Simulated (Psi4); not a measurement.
# C3H4 (propyne) at r2SCAN/def2-SVPD

Aim: the vertical singlet–triplet gap of C3H4 (propyne) at r2SCAN/def2-SVPD, from 2 runs. 

Program for the calculation: Psi4 1.11.

1 further run of the same task is left out (set aside as unsound or not needed).

**Experimental background.**

From NIST CCCBDB, for the gas: dipole moment 0.78 D.

How close the calculation comes is told below.

### Step 1. The system as given

The species is C3H4 (7 atoms), meant as a singlet with charge 0. As SMILES, `C#CC`. The shape is that of a PBE0-D4/def2-TZVP optimisation.

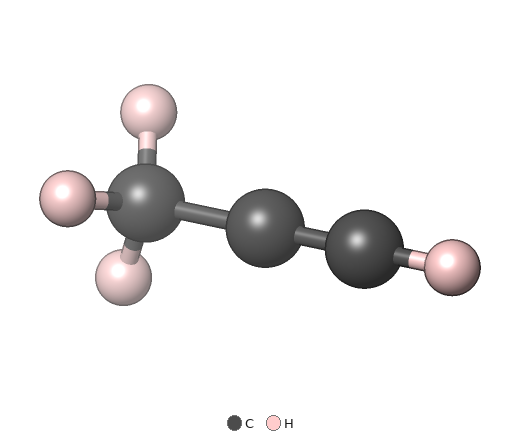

Viewed from a chosen angle; carbon dark grey, hydrogen pink.

### Step 2. Energy and forces at r2SCAN/def2-SVPD

Input file calc.dat:

```
memory 2200 mb

molecule geom {
  0 1
  C     -2.54582014    -1.26530392    -1.49658750
  C     -0.74895515    -0.37225715    -0.44051406
  C      1.42131971     0.70636073     0.83559910
  H     -4.13899154    -2.05691019    -2.43343813
  H      2.38337928     2.07280279    -0.37671690
  H      0.84975315     1.67773665     2.56537880
  H      2.77935249    -0.76242890     1.34627869
  units au
  symmetry c1
}

set basis def2-SVPD
set puream true
set e_convergence 1e-09
set d_convergence 1e-08
set scf_type pk
set dft_radial_points 99
set dft_spherical_points 590

e, wfn = gradient('r2scan', return_wfn=True)
oeprop(wfn, 'MAYER_INDICES', 'WIBERG_LOWDIN_INDICES', 'QUADRUPOLE', title='R2SCAN')
```

The run is started by

```sh
$ psi4 -n 1 calc.dat calc.out
```

calc.out:

```text
[...]
  Running in c1 symmetry.
[...]
  Nuclear repulsion =   58.945343807436508
[...]
  Multiplicity = 1
[...]
  Nalpha       = 11
  Nbeta        = 11
[...]
    Number of basis functions: 92
[...]
   @RKS iter   1:  -116.20312188425646   -2.72647e-01   7.64601e-03 DIIS/ADIIS
[...]
   @RKS iter  11:  -116.49057881666712   -1.06581e-12   1.07957e-09 DIIS
[...]
    Orbital Energies [Eh]
    ---------------------
    Doubly Occupied:
       1A    -10.073587     2A    -10.053171     3A    -10.038459
       4A     -0.742970     5A     -0.663090     6A     -0.493618
       7A     -0.425233     8A     -0.404702     9A     -0.404701
      10A     -0.247445    11A     -0.247444
[...]
  @RKS Final Energy:  -116.49057881666712
   => Energetics <=
    Nuclear Repulsion Energy =             58.9453438074365081
    One-Electron Energy =                -271.7840196633604819
    Two-Electron Energy =                 113.9296375903239067
    DFT Exchange-Correlation Energy =     -17.5815405510670537
    Empirical Dispersion Energy =           0.0000000000000000
    VV10 Nonlocal Energy =                  0.0000000000000000
    Total Energy =                       -116.4905788166671243
[...]
  -Total Gradient:
     Atom            X                  Y                   Z
    ------   -----------------  -----------------  -----------------
       1        0.018818794377     0.009349314199     0.011072027293
       2       -0.021253842739    -0.010561703772    -0.012504707052
       3        0.002423963831     0.001203912685     0.001432115548
       4        0.005310714848     0.002641533898     0.003118648065
       5       -0.002712928322    -0.003547070107     0.002806484453
       6        0.001085814168    -0.002570377465    -0.004478958812
       7       -0.003695374354     0.003474307933    -0.001458905685
[...]
 Multipole Moments:
 ------------------------------------------------------------------------------------
     Multipole            Electronic (a.u.)      Nuclear  (a.u.)        Total (a.u.)
 ------------------------------------------------------------------------------------
 L = 1.  Multiply by 2.5417464519 to convert [e a0] to [Debye]
 Dipole X            :         -1.6841104            1.9502263            0.2661160
 Dipole Y            :         -0.8370475            0.9693508            0.1323033
 Dipole Z            :         -0.9901885            1.1466301            0.1564416
 Magnitude           :                                                    0.3358509
 L = 2.  Multiply by 1.3450342976 to convert [e a0^2] to [Debye ang]
 Quadrupole XX       :        -93.7669727           81.8167942          -11.9501785
 Quadrupole XY       :        -36.6145828           37.8879200            1.2733372
[...]
```

It took 42 s on 1 thread of AMD EPYC 9R45 (Zen 5), shared host; peak memory 1.2 GiB.

### Step 3. The triplet, same level

Input file run.py:

```python
import psi4

psi4.set_memory('2200 MB')
psi4.set_num_threads(1)
psi4.core.set_output_file('c3h4.out', False)

molecule = psi4.geometry("""
0 3
C     -1.347190    -0.669570    -0.791960
C     -0.396330    -0.196990    -0.233110
C      0.752130     0.373790     0.442180
H     -2.190260    -1.088470    -1.287720
H      1.261230     1.096880    -0.199350
H      0.449670     0.887820     1.357540
H      1.470770    -0.403460     0.712420
symmetry c1
""")

psi4.set_options({
    'basis': 'def2-SVPD',
    'reference': 'uks',
    'puream': True,
    'e_convergence': 1e-09,
    'd_convergence': 1e-08,
    'scf_type': 'pk',
    'dft_radial_points': 99,
    'dft_spherical_points': 590,
    'maxiter': 100,
})

E, wfn = psi4.gradient('r2scan', return_wfn=True)
psi4.oeprop(wfn, 'QUADRUPOLE', 'LOWDIN_CHARGES', 'MAYER_INDICES', title='R2SCAN')
print('gradient / Eh bohr^-1')
print(E.np.round(6))
print(f'energy = {wfn.energy():.10f} Eh')
for k, v in sorted(psi4.core.scalar_variables().items()):
    print(f'{k:45s} {v:18.10f}')
```

The run is started by

```sh
$ python run.py
```

c3h4.out:

```text
[...]
  Running in c1 symmetry.
[...]
  Nuclear repulsion =   58.945343781628985
[...]
  Multiplicity = 3
[...]
  Nalpha       = 12
  Nbeta        = 10
[...]
    Number of basis functions: 92
[...]
   @UKS iter   1:  -116.00762448333614   -7.71492e-02   7.32338e-03 ADIIS/DIIS
[...]
   @UKS iter  36:  -116.28691037539767   -7.52607e-11   7.60356e-10 DIIS
[...]
   @S^2 Observed:                2.010571713E+00
[...]
  @UKS Final Energy:  -116.28691037539767
   => Energetics <=
    Nuclear Repulsion Energy =             58.9453437816289849
    One-Electron Energy =                -271.3214164844514471
    Two-Electron Energy =                 113.7234927086211940
    DFT Exchange-Correlation Energy =     -17.6343303811964134
    Empirical Dispersion Energy =           0.0000000000000000
    VV10 Nonlocal Energy =                  0.0000000000000000
    Total Energy =                       -116.2869103753976674
[...]
  -Total Gradient:
     Atom            X                  Y                   Z
    ------   -----------------  -----------------  -----------------
       1        0.205714501593     0.100699128359     0.117985378457
       2       -0.220241360772    -0.105047411713    -0.119754785261
       3        0.021216709716     0.013645434939     0.019942068659
       4        0.004255063523     0.002110652091     0.002420052435
       5       -0.002685787200    -0.005996165659     0.002739544773
       6       -0.001913503926    -0.010579653902    -0.018021178429
       7       -0.006366208229     0.005155287124    -0.005324170455
[...]
 Multipole Moments:
 ------------------------------------------------------------------------------------
     Multipole            Electronic (a.u.)      Nuclear  (a.u.)        Total (a.u.)
 ------------------------------------------------------------------------------------
 L = 1.  Multiply by 2.5417464519 to convert [e a0] to [Debye]
 Dipole X            :         -1.6814031            1.9502263            0.2688233
 Dipole Y            :         -0.8562475            0.9693508            0.1131033
 Dipole Z            :         -1.0355300            1.1466301            0.1111001
 Magnitude           :                                                    0.3120922
 L = 2.  Multiply by 1.3450342976 to convert [e a0^2] to [Debye ang]
 Quadrupole XX       :        -95.0264598           81.8167943          -13.2096656
 Quadrupole XY       :        -37.2465327           37.8879201            0.6413874
[...]
```

The script printed:

```text
gradient / Eh bohr^-1
[[ 0.205715  0.100699  0.117985]
 [-0.220241 -0.105047 -0.119755]
 [ 0.021217  0.013645  0.019942]
 [ 0.004255  0.002111  0.00242 ]
 [-0.002686 -0.005996  0.00274 ]
 [-0.001914 -0.01058  -0.018021]
 [-0.006366  0.005155 -0.005324]]
energy = -116.2869103754 Eh
CURRENT ENERGY                                   -116.2869103754
CURRENT REFERENCE ENERGY                         -116.2869103754
DD SOLVATION ENERGY                                 0.0000000000
DFT FUNCTIONAL TOTAL ENERGY                      -116.2869103754
DFT TOTAL ENERGY                                 -116.2869103754
DFT VV10 ENERGY                                     0.0000000000
DFT XC ENERGY                                     -17.6343303812
GRID ELECTRONS ALPHA                               11.9999999292
GRID ELECTRONS BETA                                 9.9999999925
GRID ELECTRONS TOTAL                               21.9999999217
NUCLEAR REPULSION ENERGY                           58.9453437816
ONE-ELECTRON ENERGY                              -271.3214164845
PCM POLARIZATION ENERGY                             0.0000000000
PE ENERGY                                           0.0000000000
SCF ITERATION ENERGY                             -116.2869103754
SCF ITERATIONS                                     36.0000000000
SCF TOTAL ENERGY                                 -116.2869103754
TWO-ELECTRON ENERGY                               113.7234927086
XC GRID RADIAL POINTS                              99.0000000000
XC GRID SPHERICAL POINTS                          590.0000000000
XC GRID TOTAL POINTS                           391603.0000000000
```

Run time: 2.8 min. Hardware: 1 thread of AMD EPYC 9R45 (Zen 5), shared host; peak memory 1.2 GiB.

### Step 4. Results

At r2SCAN/def2-SVPD:

| quantity | value |
| --- | --- |
| singlet: total energy | -116.49058 Eh |
| singlet: dipole moment | 0.85 D |
| singlet: HOMO energy | -6.73 eV |
| singlet: LUMO energy | 0.62 eV |
| singlet: HOMO–LUMO gap | 7.35 eV |
| singlet: largest force on an atom | 1.379 eV/Å |
| triplet: total energy | -116.28691 Eh |
| triplet: dipole moment | 0.79 D |
| triplet: HOMO energy (highest over α and β) | -1.35 eV |
| triplet: ⟨S²⟩ | 2.011 |
| triplet: largest force on an atom | 13.977 eV/Å |
| vertical energy of the triplet above the singlet | 5.542 eV |

At this shape the triplet lies 5.54 eV (535 kJ/mol) above the singlet. The largest force (singlet) is 1.38 eV/Å: the shape isn't a stationary point for this species at this level. At r2SCAN/def2-SVPD: The measured dipole moment is 0.78 D (NIST CCCBDB); the computed value is 0.07 D (9 %) too high.
